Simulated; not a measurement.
## ThGeO4 (I4_1/amd):V_Ge, thermodynamic levels from a 48-atom cell

Aim: at which Fermi levels does V_Ge in ThGeO4 (I4_1/amd) change its charge? The model is a cell of 48 host atoms with 1 Ge taken out.

Calculated with an electronic-structure code; place-levels on PBEsol runs: charge-transition levels and formation energies with image-charge correction and potential alignment at the atomic sites.

### Step 1. The starting structure

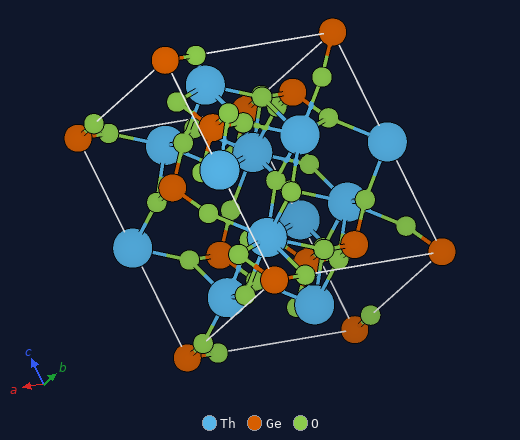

Start, viewed slightly off an axis; thorium blue, germanium orange, oxygen green. Some periodic images of atoms are drawn too.

The cell holds 47 atoms: 8 Th, 7 Ge and 32 O. Its edges and angles: a = 9.748 Å, b = 9.748 Å, c = 10.235 Å, α = 58.3°, β = 58.3°, γ = 63.3°. It derives from ThGeO4 (space group I4_1/amd). Nearest the centre at fractional (0.500, 0.500, 0.500): O29 at 1.76 Å, O33 at 1.76 Å, O46 at 1.76 Å, O18 at 1.76 Å, Th2 at 3.27 Å, Th4 at 3.27 Å, O20 at 3.62 Å, O25 at 3.62 Å.

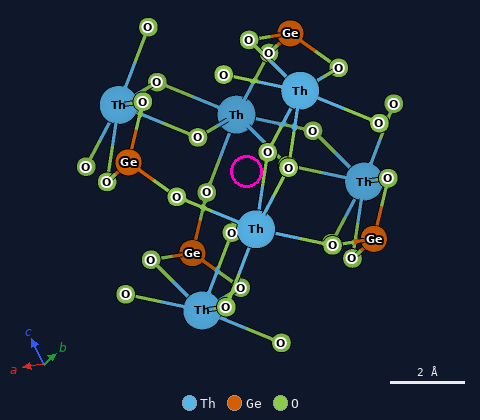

The atoms within 5 Å of the centre. A ring marks the centre wherever it is empty.

The host's dielectric constants go in as inputs: (3.93, 3.93, 4.27) for the electrons alone, (14.55, 14.55, 13.71) with the ions, from a response run on this crystal (DFPT, PBEsol) at that run's own cell.

The cell's shortest repeat is 9.7 Å.

### Step 2. Charge states

Levels follow from differences of total energies between charge states, each relaxed by itself.

Each atom starts 0.05 Å or so off its site in a random direction: a symmetric start keeps its symmetry, and would miss off-centre moves and Jahn–Teller distortions. Forces are taken at the zone centre alone. The cell holds 4 electrons more than the neutral one, with a uniform background that keeps it neutral on the whole.

The sampling was tested on the host first: at the k-points planned (1x1x1 Gamma-centred) its energy lies 0.003 eV an atom from the dense-mesh value, under the bound of 0.02 eV set for this test; that bounds the host's error, not the defect's.

One state's input; the others differ in charge, spin, start and seed, and in occupations where the table says so.

Input file qm4.relax/input.yaml:

```yaml
crystal:
  lattice:
    - [0.0, 7.23753662, 6.53044721]
    - [7.23753662, 0.0, 6.53044721]
    - [7.23753662, 7.23753662, 0.0]
  atoms:
    - { symbol: Th, position: [0.0, 0.0, 0.5] }
    - { symbol: Th, position: [0.25, 0.25, 0.75] }
[... 1 atom line left out ...]
    - { symbol: Th, position: [0.75, 0.75, 0.25] }
[... 1 atom line left out ...]
    - { symbol: Th, position: [0.375, 0.875, 0.625] }
    - { symbol: Th, position: [0.625, 0.125, 0.875] }
[... 10 atom lines left out ...]
    - { symbol: O, position: [0.50179468, 0.31917169, 0.68082831] }
[... 1 atom line left out ...]
    - { symbol: O, position: [0.12679468, 0.44417169, 0.87320532] }
    - { symbol: O, position: [0.37679468, 0.69417169, 0.12320532] }
[... 1 atom line left out ...]
    - { symbol: O, position: [0.87679468, 0.19417169, 0.62320532] }
    - { symbol: O, position: [0.19417169, 0.87679468, 0.30582831] }
    - { symbol: O, position: [0.44417169, 0.12679468, 0.55582831] }
    - { symbol: O, position: [0.69417169, 0.37679468, 0.80582831] }
[... 2 atom lines left out ...]
    - { symbol: O, position: [0.31917169, 0.50179468, 0.49820532] }
[... 3 atom lines left out ...]
    - { symbol: O, position: [0.49820532, 0.68082831, 0.50179468] }
[... 2 atom lines left out ...]
    - { symbol: O, position: [0.12320532, 0.80582831, 0.69417169] }
[... 1 atom line left out ...]
    - { symbol: O, position: [0.62320532, 0.30582831, 0.19417169] }
    - { symbol: O, position: [0.87320532, 0.55582831, 0.44417169] }
[... 1 atom line left out ...]
    - { symbol: O, position: [0.30582831, 0.62320532, 0.87679468] }
    - { symbol: O, position: [0.55582831, 0.87320532, 0.12679468] }
    - { symbol: O, position: [0.80582831, 0.12320532, 0.37679468] }
[... 2 atom lines left out ...]
    - { symbol: O, position: [0.68082831, 0.49820532, 0.31917169] }
    - { symbol: O, position: [0.93082831, 0.74820532, 0.56917169] }
  host:
    repeats: [1, 1, 1]
    atoms:
      - { symbol: Th, position: [0.0, 0.0, 0.5] }
      - { symbol: Th, position: [0.25, 0.25, 0.75] }
      # ... 46 more atoms of the perfect host
total_charge: -4
basis:
  ecutwfc: 420
  xc_grid: 2
hamiltonian:
  xc: pbesol
kpoints:
  mp_grid: { grid: [1, 1, 1] }
scf:
  occupations: { method: fixed }
  max_iter: 60
output:
  forces: true
  charged_corrections:
    epsilon: [3.93, 3.93, 4.27]
    static_epsilon: [14.55, 14.55, 13.71]
    defect_position: [0.5, 0.5, 0.5]
relax:
  f_tol: 0.02
  max_steps: 80
  random_displacement: { amplitude: 0.05, seed: 1964 }
checkpoint:
  write: "../qm4.relax.run"
  compress: false
  write_wavefunctions: true
  write_every: 100000
```

Command:

```console
dft run input.yaml --threads 4 --pin off --max-ram 7536MiB --backend cpu --events-out ev --progress --plain --runs-dir out
```

The relaxed structure is kept and the sampling changed to a 2×2×2 shifted mesh.

The run of this state that the levels use, under PBEsol:

Input file qm4.point/input.yaml:

```yaml
crystal:
  checkpoint: "../qm4.relax.run"
  host: checkpoint
total_charge: -4
basis:
  ecutwfc: 420
  xc_grid: 2
hamiltonian:
  xc: pbesol
kpoints:
  mp_grid: { grid: [2, 2, 2], shift: [0.5, 0.5, 0.5] }
scf:
  occupations: { method: fermi_dirac, width: 0.01 }
  max_iter: 60
output:
  forces: true
  eigenvalues: true
  charged_corrections:
    epsilon: [3.93, 3.93, 4.27]
    static_epsilon: [14.55, 14.55, 13.71]
    defect_position: [0.5, 0.5, 0.5]
  eigenstates: { localisation: true }
  populations: true
checkpoint:
  read: "../qm4.relax.run"
  write: "../qm4.point.run"
  compress: false
  write_wavefunctions: false
  write_every: 100000
```

Relaxations under PBEsol at the zone centre alone; times on 4 threads of Arm Neoverse V1, shared host:

```
charge  moment (μB)  occupations        outcome  steps  largest displacement against the far atoms (Å)     time
    −4            0        fixed      converged      5                                            0.30     25 s
    −3            1        fixed      converged      8                                            0.26  2.2 min
    −2            0        fixed  not converged      -                                               -     17 s
    −2            0  fermi-dirac      converged      6                                            0.22     54 s
    −2            2        fixed      converged      7                                            0.21     81 s
    −1            1        fixed      converged      9                                            0.21  2.6 min
    −1            3        fixed      converged      7                                            0.16     86 s
     0            0        fixed  not converged      -                                               -     16 s
     0            0  fermi-dirac      converged      6                                            0.17     40 s
     0            2        fixed      converged     12                                            0.20  5.4 min
```

Single points under PBEsol at a 2×2×2 shifted mesh; times on 4 threads of Arm Neoverse V1, shared host:

```csv
charge,moment (μB),occupations,outcome,time
−4,0,fermi-dirac,converged,55 s
−3,1,fermi-dirac,converged,3 min
−2,0,fermi-dirac,converged,87 s
−2,2,fermi-dirac,converged,2.3 min
−1,1,fermi-dirac,converged,2.9 min
−1,3,fermi-dirac,converged,2.4 min
0,0,fermi-dirac,converged,63 s
0,2,fermi-dirac,converged,28 min
```

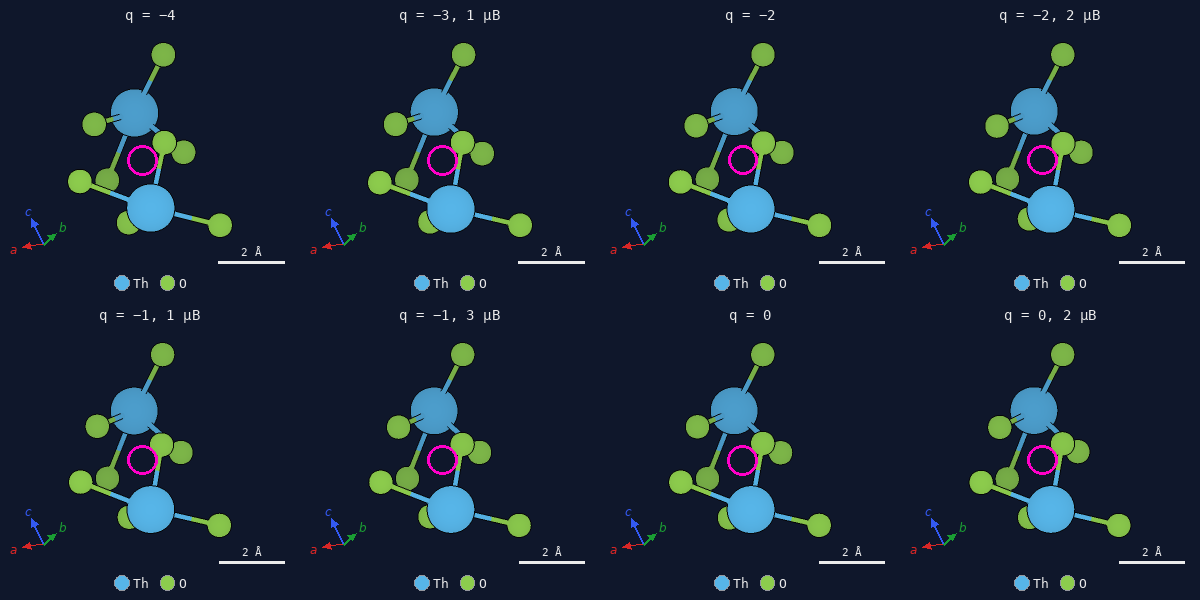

The structures near the centre after relaxation with PBEsol, by charge. A ring marks the centre wherever it is empty.

Distances (Å) from the ideal centre to the nearest atoms after relaxation with PBEsol:

```csv
charge,moment (μB),1.,2.,3.,4.,5.,6.
−4,0,O 2.05,O 2.05,O 2.06,O 2.06,Th 3.05,Th 3.05
−3,1,O 2.01,O 2.01,O 2.01,O 2.01,Th 3.11,Th 3.11
−2,0,O 1.97,O 1.97,O 1.97,O 1.98,Th 3.14,Th 3.14
−2,2,O 1.95,O 1.95,O 1.95,O 1.96,Th 3.16,Th 3.17
−1,1,O 1.93,O 1.93,O 1.94,O 1.94,Th 3.17,Th 3.21
−1,3,O 1.89,O 1.89,O 1.90,O 1.90,Th 3.19,Th 3.20
0,0,O 1.91,O 1.92,O 1.92,O 1.92,Th 3.19,Th 3.19
0,2,O 1.89,O 1.90,O 1.90,O 1.91,Th 3.18,Th 3.23
```

(Continued in part 2 of 3.)

[Logs are printed without paths, hosts, clocks, repeated set-up lines and the standing remarks that a program may print on its own settings, such as how far it seeks lower states.]

[Hosts, paths, dates, database ids (printed as entryN), source tags and the programs' standing remarks are cut or masked in the printed files.]

[Where a table of states has a column of steps, it counts the stored structures, which are thinned; the runs took as many ionic steps or more.]

[A defect's name tells the site on which it was built; relaxed atoms can leave that site.]

[For some hosts the program warned that the k-mesh of the response run may be too coarse for force constants and the static dielectric constant; such warnings are not shown here.]
